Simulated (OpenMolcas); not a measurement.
Multiconfigurational calculation for Cr³⁺

System: Cr³⁺, among 6 point charges of −2 e at 1.78 Å, octahedron (Oh), whose field is part of the energies.
Method: state-averaged CASSCF, active space 3 electrons in the shell 3d, basis ANO-RCC-VTZP, DKH2 scalar Hamiltonian, spin-orbit coupling by RASSI with atomic mean-field integrals (OpenMolcas).

Input file:
```
&GATEWAY
Coord
1

Cr 0.0 0.0 0.0
Basis=ANO-RCC-VTZP
Group=XYZ
NoMove
AngMom=0.0 0.0 0.0
AMFI
XField
3 Angstrom 0
1.780000 0.000000 0.000000 -2.000000
0.000000 1.780000 0.000000 -2.000000
0.000000 0.000000 1.780000 -2.000000
&SEWARD
&RASSCF
FileOrb=start.orb
Symmetry=1
Spin=4
nActEl=3 0 0
Inactive=3 6
Ras2=5 0
CIRoot=10 10 1
SDav=10
CIMx=300
Iter=120 100
PrWF=0.3
OrbListing=Nothing
MaxOrb=0
SupSym
1
15 4 5 6 7 8 12 13 14 15 16 17 18 19 20 21
0
>>> COPY $Project.JobIph JOB001
&RASSCF
FileOrb=start.orb
Symmetry=1
Spin=2
nActEl=3 0 0
Inactive=3 6
Ras2=5 0
CIRoot=40 40 1
SDav=40
CIMx=300
Iter=120 100
PrWF=0.3
OrbListing=Nothing
MaxOrb=0
SupSym
1
15 4 5 6 7 8 12 13 14 15 16 17 18 19 20 21
0
>>> COPY $Project.JobIph JOB002
&RASSI
NrOfJobIphs=2 10 40
1 2 3 4 5 6 7 8 9 10
1 2 3 4 5 6 7 8 9 10 11 12 13 14 15 16 17 18 19 20 21 22 23 24 25 26 27
28 29 30 31 32 33 34 35 36 37 38 39 40
IphNames
JOB001
JOB002
EJob
SpinOrbit
DIPRint=1.0
SOCoupling=1000.0
Subsets=2
Property=9
'ANGMOM' 1 'ANGMOM' 2 'ANGMOM' 3 'MLTPL  1' 1 'MLTPL  1' 2 'MLTPL  1' 3
'AMFI' 1 'AMFI' 2 'AMFI' 3
SOProperty=3
'ANGMOM' 1 'ANGMOM' 2 'ANGMOM' 3
```

The file start.orb holds starting orbitals from an earlier step. A driver script formed the levels outside the program, from RASSI's spin-orbit matrix and the active-space energies, averaged over the components of each term or state.

Hardware: 1 CPU thread, shared host.

Launched with:
```bash
OMP_NUM_THREADS=1 MOLCAS_MEM=1689 MOLCAS_PROJECT=a pymolcas a.inp > a.log  # once for each step of the input, in one work folder
```

Output (extracts):
```
--- SEWARD ---
Basis set label: CR.ANO-RCC...6S5P3D2F1G.

      Electronic valence basis set:
      ------------------
      Associated Effective Charge  24.000000 au
      Associated Actual Charge     24.000000 au
      Nuclear Model: Point charge

      Shell  nPrim  nBasis  Cartesian Spherical Contaminant
         s      21       6        X
         p      15       5        X
         d      10       3                 X
         f       6       2                 X
         g       4       1                 X
                  Relativistic Douglas-Kroll-Hess integrals:
                    - DKH order of Hamiltonian: 2
                    - DKH order of Properties : 0
                  Atomic mean-field integrals
--- RASSCF ---
Wave function specifications:
      -----------------------------

      Number of closed shell electrons          18
      Number of electrons in active shells       3
      Max number of holes in RAS1 space          0
      Max nr of electrons in RAS3 space          0
      Number of inactive orbitals                9
      Number of active orbitals                  5
      Number of secondary orbitals              45
      Spin quantum number                      1.5
      State symmetry                             1
Orbital specifications:
      -----------------------

      Symmetry species                           1   2
                                                ag  au
      Frozen orbitals                            0   0
      Inactive orbitals                          3   6
      Active orbitals                            5   0
      RAS1 orbitals                              0   0
      RAS2 orbitals                              5   0
      RAS3 orbitals                              0   0
      Secondary orbitals                        22  23
      Deleted orbitals                           0   0
      Number of basis functions                 30  29
      Number of CSFs                            10
      Number of root(s) required                10
      Iter CI   SX   CI       RASSCF       Energy    max ROT     max BLB   max BLB  Level Ln srch  Step   QN
          iter iter root      energy       change     param      element    value   shift minimum  type update
 Nr of preliminary CI iterations:   1
      Total energies have been shifted. Add                -1000.00 au
        1   1   11    0   -58.22456348    0.00E+00  -2.65E-01*   4  10 2 -3.83E-01*  0.00   0.00    SX    NO
        2   1   12    0   -58.43511218   -2.11E-01*  1.22E-01*   5  11 2  2.09E-01*  0.00   0.00    SX    NO
        3   1   11    0   -58.44683787   -1.17E-02*  1.33E-01*   6  12 2 -9.52E-02*  0.00   0.00    SX    NO
        4   1   12    0   -58.45425018   -7.41E-03*  1.32E-01*   5  11 2  7.04E-02*  0.00   0.00    SX    NO
        5   1   11    0   -58.45058331    3.67E-03*  4.20E-02    6  12 2 -5.88E-02*  0.00   0.46    LS   YES
        6   1   11    0   -58.45985797   -9.27E-03*  5.16E-02    6  12 2 -1.58E-02*  0.00   1.71    SX   YES
        7   1   12    0   -58.46133224   -1.47E-03*  1.82E-02    5  11 2  1.48E-02*  0.00   0.65    QN   YES
        8   1    9    0   -58.46191637   -5.84E-04* -1.20E-03    4  12 1  6.48E-04*  0.00   0.95    QN   YES
        9   1    8    0   -58.46191899   -2.63E-06*  1.32E-04    4  12 1  9.70E-05   0.00   1.11    QN   YES
       10   1    7    0   -58.46191905   -5.33E-08* -3.42E-05    6  12 2  4.43E-05   0.00   0.88    QN   YES
       11   1    6    0   -58.46191905   -2.58E-09  -5.63E-06    6  14 1  2.95E-06   0.00   0.91    QN   YES
      Convergence after 11 iterations
       12   1    6    0   -58.46191905   -6.80E-11  -5.63E-06    6  19 1 -7.57E-07   0.00   0.91    QN   YES
      Natural orbitals and occupation numbers for root  1
      sym 1:   1.000000   1.000000   0.000000   1.000000   0.000000
      Natural orbitals and occupation numbers for root  2
      sym 1:   1.000000   0.746177   0.746177   0.253823   0.253823
      Natural orbitals and occupation numbers for root  3
      sym 1:   1.000000   0.246491   0.753509   0.753509   0.246491
::    RASSCF root number  1 Total energy:  -1058.52577684
::    RASSCF root number  2 Total energy:  -1058.49248519
::    RASSCF root number  3 Total energy:  -1058.49248519
::    RASSCF root number  4 Total energy:  -1058.49248519
::    RASSCF root number  5 Total energy:  -1058.46795701
::    RASSCF root number  6 Total energy:  -1058.46795701
::    RASSCF root number  7 Total energy:  -1058.46795701
::    RASSCF root number  8 Total energy:  -1058.40402902
::    RASSCF root number  9 Total energy:  -1058.40402902
::    RASSCF root number 10 Total energy:  -1058.40402902
--- RASSCF ---
Wave function specifications:
      -----------------------------

      Number of closed shell electrons          18
      Number of electrons in active shells       3
      Max number of holes in RAS1 space          0
      Max nr of electrons in RAS3 space          0
      Number of inactive orbitals                9
      Number of active orbitals                  5
      Number of secondary orbitals              45
      Spin quantum number                      0.5
      State symmetry                             1
Orbital specifications:
      -----------------------

      Symmetry species                           1   2
                                                ag  au
      Frozen orbitals                            0   0
      Inactive orbitals                          3   6
      Active orbitals                            5   0
      RAS1 orbitals                              0   0
      RAS2 orbitals                              5   0
      RAS3 orbitals                              0   0
      Secondary orbitals                        22  23
      Deleted orbitals                           0   0
      Number of basis functions                 30  29
      Number of CSFs                            40
      Number of root(s) required                40
      Iter CI   SX   CI       RASSCF       Energy    max ROT     max BLB   max BLB  Level Ln srch  Step   QN
          iter iter root      energy       change     param      element    value   shift minimum  type update
 Nr of preliminary CI iterations:   1
      Total energies have been shifted. Add                -1000.00 au
        1   1   10    0   -58.34685664    0.00E+00  -3.14E-02    8  16 1 -1.13E-02*  0.00   0.00    SX    NO
        2   1   13    0   -58.34717092   -3.14E-04*  2.78E-02    4  12 2 -1.97E-02*  0.00   0.00    SX    NO
        3   1   13    0   -58.34733600   -1.65E-04*  2.72E-02    4  12 2  1.62E-02*  0.00   0.00    SX    NO
        4   1   12    0   -58.34730976    2.62E-05* -2.61E-02    4  12 2 -1.60E-02*  0.00   0.00    SX    NO
        5   1   13    0   -58.34743497   -1.25E-04*  1.17E-02    4  12 2  1.53E-02*  0.00   0.52    LS   YES
        6   1   10    0   -58.34799676   -5.62E-04* -6.04E-04    4  12 2  1.48E-03*  0.00   1.07    QN   YES
        7   1    8    0   -58.34799925   -2.49E-06* -9.46E-05    6  10 2 -8.23E-05   0.00   1.01    QN   YES
        8   1    7    0   -58.34799928   -3.24E-08* -1.96E-05    6  10 2  2.87E-05   0.00   0.79    QN   YES
        9   1    4    0   -58.34799929   -2.63E-09   1.39E-06    3  10 1  8.17E-07   0.00   1.00    QN   YES
      Convergence after  9 iterations
       10   1    4    0   -58.34799929   -2.27E-13   1.39E-06    8  21 1 -2.15E-07   0.00   1.00    QN   YES
      Natural orbitals and occupation numbers for root  1
      sym 1:   0.923116   0.969431   0.073356   0.999899   0.034198
      Natural orbitals and occupation numbers for root  2
      sym 1:   1.005181   0.958866   0.034198   0.928398   0.073356
      Natural orbitals and occupation numbers for root  3
      sym 1:   0.908353   0.960996   0.050471   0.982794   0.097385
::    RASSCF root number  1 Total energy:  -1058.43596601
::    RASSCF root number  2 Total energy:  -1058.43596601
::    RASSCF root number  3 Total energy:  -1058.43161700
::    RASSCF root number  4 Total energy:  -1058.43161700
::    RASSCF root number  5 Total energy:  -1058.43161700
::    RASSCF root number  6 Total energy:  -1058.41470898
::    RASSCF root number  7 Total energy:  -1058.40927068
::    RASSCF root number  8 Total energy:  -1058.40927068
::    RASSCF root number  9 Total energy:  -1058.40927068
::    RASSCF root number 10 Total energy:  -1058.39673091
::    RASSCF root number 11 Total energy:  -1058.39673091
::    RASSCF root number 12 Total energy:  -1058.39673091
::    RASSCF root number 13 Total energy:  -1058.39402477
::    RASSCF root number 14 Total energy:  -1058.39402477
::    RASSCF root number 15 Total energy:  -1058.39402477
::    RASSCF root number 16 Total energy:  -1058.38492158
::    RASSCF root number 17 Total energy:  -1058.38492158
::    RASSCF root number 18 Total energy:  -1058.37016599
::    RASSCF root number 19 Total energy:  -1058.37016599
::    RASSCF root number 20 Total energy:  -1058.37016599
::    RASSCF root number 21 Total energy:  -1058.35926098
::    RASSCF root number 22 Total energy:  -1058.35926098
::    RASSCF root number 23 Total energy:  -1058.35926098
::    RASSCF root number 24 Total energy:  -1058.35223914
::    RASSCF root number 25 Total energy:  -1058.35223914
::    RASSCF root number 26 Total energy:  -1058.35223914
::    RASSCF root number 27 Total energy:  -1058.32894216
::    RASSCF root number 28 Total energy:  -1058.32894216
::    RASSCF root number 29 Total energy:  -1058.31078125
::    RASSCF root number 30 Total energy:  -1058.30730442
--- RASSI ---
SPIN-FREE ENERGIES:
  (Shifted by EMIN (a.u.) =      -1058.5257768360)

 SF State       Relative EMIN(au)   Rel lowest level(eV)    D:o, cm**(-1)      L_eff

     1             0.0000000000        0.0000000000              0.0000         3.0
     2             0.0332916445        0.9059117961           7306.6714         3.0
     3             0.0332916445        0.9059117961           7306.6714         3.0
     4             0.0332916445        0.9059117961           7306.6714         3.0
     5             0.0578198280        1.5733576728          12689.9854         2.9
     6             0.0578198280        1.5733576728          12689.9854         2.9
     7             0.0578198280        1.5733576728          12689.9854         2.9
    11             0.0898108235        2.4438770084          19711.1974         4.0
    12             0.0898108235        2.4438770084          19711.1974         4.0
    13             0.0941598381        2.5622197234          20665.6958         4.0
    14             0.0941598381        2.5622197234          20665.6958         4.0
    15             0.0941598381        2.5622197234          20665.6958         4.0
    16             0.1110678556        3.0223103194          24376.5767         4.0
    17             0.1165061544        3.1702939670          25570.1453         3.6
    18             0.1165061544        3.1702939670          25570.1453         3.6
    19             0.1165061544        3.1702939670          25570.1453         3.6
     8             0.1217478143        3.3129267983          26720.5567         1.1
     9             0.1217478143        3.3129267983          26720.5567         1.1
    10             0.1217478143        3.3129267983          26720.5567         1.1
    20             0.1290459221        3.5115184303          28322.3062         4.5
    21             0.1290459221        3.5115184303          28322.3062         4.5
    22             0.1290459221        3.5115184303          28322.3062         4.5
    23             0.1317520663        3.5851563660          28916.2362         3.9
    24             0.1317520663        3.5851563660          28916.2362         3.9
    25             0.1317520663        3.5851563660          28916.2362         3.9
    26             0.1408552574        3.8328668129          30914.1557         3.8
    27             0.1408552574        3.8328668129          30914.1557         3.8
    28             0.1556108509        4.2343869671          34152.6341         3.4
    29             0.1556108509        4.2343869671          34152.6341         3.4
    30             0.1556108509        4.2343869671          34152.6341         3.4
    31             0.1665158517        4.5311271576          36546.0052         4.7
    32             0.1665158517        4.5311271576          36546.0052         4.7
    33             0.1665158517        4.5311271576          36546.0052         4.7
    34             0.1735376966        4.7222012901          38087.1220         3.2
    35             0.1735376966        4.7222012901          38087.1220         3.2
    36             0.1735376966        4.7222012901          38087.1220         3.2
    37             0.1968346781        5.3561444534          43200.2184         3.6
    38             0.1968346781        5.3561444534          43200.2184         3.6
    39             0.2149955881        5.8503279878          47186.0774         3.0
    40             0.2184724191        5.9449373815          47949.1537         3.0
Eigenvalues of complex Hamiltonian:
   -----------------------------------
  (Shifted by EMIN (a.u.) =      -1058.5257768360)

 SO State       Relative EMIN(au)   Rel lowest level(eV)    D:o, cm**(-1)     J-value

     1            -0.0001156583        0.0000000000              0.0000         2.7
     2            -0.0001156583        0.0000000000              0.0000         2.6
     3            -0.0001156583        0.0000000000              0.0000         2.7
     4            -0.0001156583        0.0000000000              0.0000         2.7
     5             0.0327296935        0.8937675552           7208.7215         2.5
     6             0.0327296935        0.8937675552           7208.7215         2.5
     7             0.0330497496        0.9024767245           7278.9657         2.6
     8             0.0330497496        0.9024767245           7278.9657         2.6
     9             0.0330497496        0.9024767245           7278.9657         2.8
    10             0.0330497496        0.9024767245           7278.9657         2.8
    11             0.0334351939        0.9129651988           7363.5609         3.0
    12             0.0334351939        0.9129651988           7363.5609         2.6
    13             0.0334351939        0.9129651988           7363.5609         3.0
    14             0.0334351939        0.9129651988           7363.5609         2.6
    15             0.0335622890        0.9164236339           7391.4551         2.9
    16             0.0335622890        0.9164236339           7391.4551         2.9
    17             0.0569031657        1.5515612451          12514.1854         2.3
    18             0.0569031657        1.5515612451          12514.1854         2.3
    19             0.0570014905        1.5542367974          12535.7652         2.4
    20             0.0570014905        1.5542367974          12535.7652         2.4
    21             0.0570014905        1.5542367974          12535.7652         2.4
    22             0.0570014905        1.5542367974          12535.7652         2.4
    23             0.0584163940        1.5927382829          12846.3006         2.6
    24             0.0584163940        1.5927382829          12846.3006         3.4
    25             0.0584163940        1.5927382829          12846.3006         2.6
    26             0.0584163940        1.5927382829          12846.3006         3.5
    27             0.0592533875        1.6155140358          13029.9994         3.4
    28             0.0592533875        1.6155140358          13029.9994         3.4
    29             0.0897026934        2.4440818609          19712.8496         3.1
    30             0.0897026934        2.4440818609          19712.8496         3.1
    31             0.0897026934        2.4440818611          19712.8496         3.1
    32             0.0897026934        2.4440818611          19712.8496         3.1
    33             0.0939464612        2.5595606662          20644.2490         3.4
    34             0.0939464612        2.5595606662          20644.2490         3.4
    35             0.0939464612        2.5595606660          20644.2490         3.4
    36             0.0939464612        2.5595606660          20644.2490         3.5
    37             0.0945439089        2.5758180468          20775.3736         3.1
    38             0.0945439089        2.5758180468          20775.3736         3.1
    39             0.1111986406        3.0290163837          24430.6647         3.3
    40             0.1111986406        3.0290163837          24430.6647         3.3
    41             0.1163706038        3.1697526702          25565.7794         2.7
Weights of the five most important spin-orbit-free states for each spin-orbit state.

 SO State  Total energy (au)           Spin-free states, spin, and weights
 -------------------------------------------------------------------------------------------------------
    1        -0.000116       1 1.5  0.9972    3 1.5  0.0011    2 1.5  0.0008    4 1.5  0.0007   19 0.5  0.0001
    2        -0.000116       1 1.5  0.9972    4 1.5  0.0012    2 1.5  0.0008    3 1.5  0.0005   17 0.5  0.0001
    3        -0.000116       1 1.5  0.9972    2 1.5  0.0011    3 1.5  0.0008    4 1.5  0.0007   18 0.5  0.0001
    4        -0.000116       1 1.5  0.9972    3 1.5  0.0010    4 1.5  0.0009    2 1.5  0.0007   19 0.5  0.0001
    5         0.032730       2 1.5  0.3330    3 1.5  0.3330    4 1.5  0.3330    7 1.5  0.0003    6 1.5  0.0003
    6         0.032730       2 1.5  0.3330    3 1.5  0.3330    4 1.5  0.3330    6 1.5  0.0003    5 1.5  0.0003
    7         0.033050       4 1.5  0.5380    2 1.5  0.2417    3 1.5  0.2141    1 1.5  0.0025    5 1.5  0.0014
    8         0.033050       4 1.5  0.5369    2 1.5  0.2554    3 1.5  0.2015    1 1.5  0.0025    5 1.5  0.0014
    9         0.033050       3 1.5  0.4611    2 1.5  0.4073    4 1.5  0.1255    1 1.5  0.0025    7 1.5  0.0012
   10         0.033050       3 1.5  0.4484    2 1.5  0.4207    4 1.5  0.1248    1 1.5  0.0025    7 1.5  0.0012
   11         0.033435       4 1.5  0.5358    2 1.5  0.2297    3 1.5  0.2291    7 1.5  0.0020    6 1.5  0.0018
   12         0.033435       3 1.5  0.4338    2 1.5  0.4336    4 1.5  0.1273    5 1.5  0.0023    6 1.5  0.0011
```

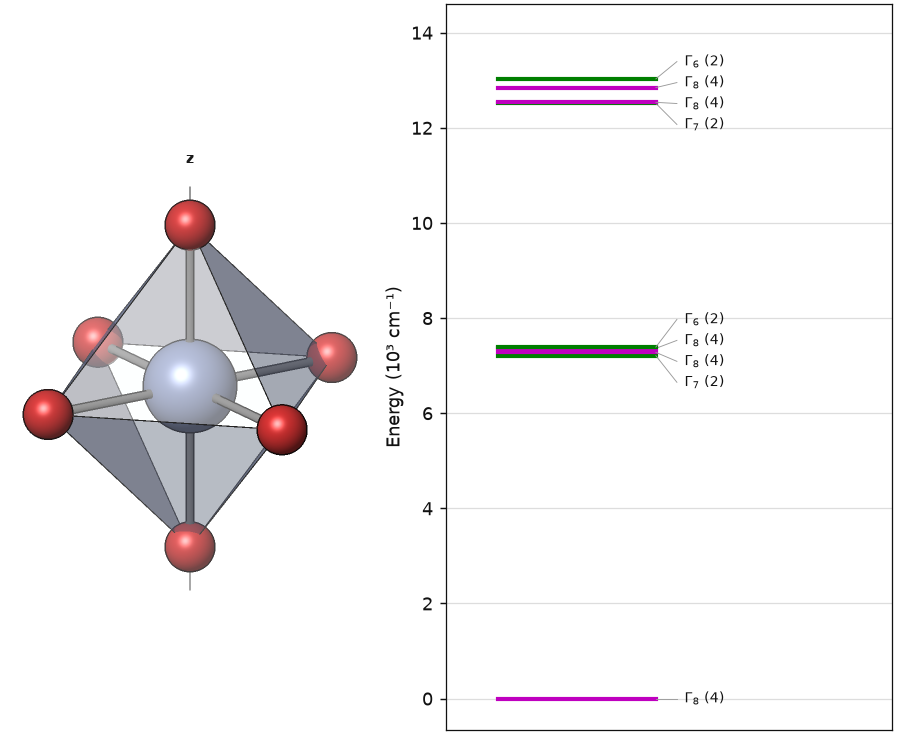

**Figure 1.** Cr³⁺ (3d³) among 6 point charges of −2 e at 1.78 Å, arranged as: octahedron (Oh), with its levels. Labels give the representation in O, Td, D4 or D3 as the site allows (double group for half-integer spin) where it could be assigned and, in brackets, the degeneracy; spin-free states, where drawn, share the zero of the spin-orbit levels. The ground level is Γ₈, 4-fold degenerate, 100 % from states of spin multiplicity 4. The next level lies at 7,210 cm⁻¹ (Γ₇).

Summary:

- outcome: converged
- energy of the lowest spin-free term: −1058.52578 hartree
- energy of the lowest spin-orbit level: −1058.52589 hartree
- largest spread among components of a term: 0.0 cm⁻¹
- wall time: 9.6 s

Remarks:

Without dynamic correlation the splittings between terms come out too large, often by 20 to 50 %. To bear in mind: point charges lack covalency, field too small at true ligand charges.
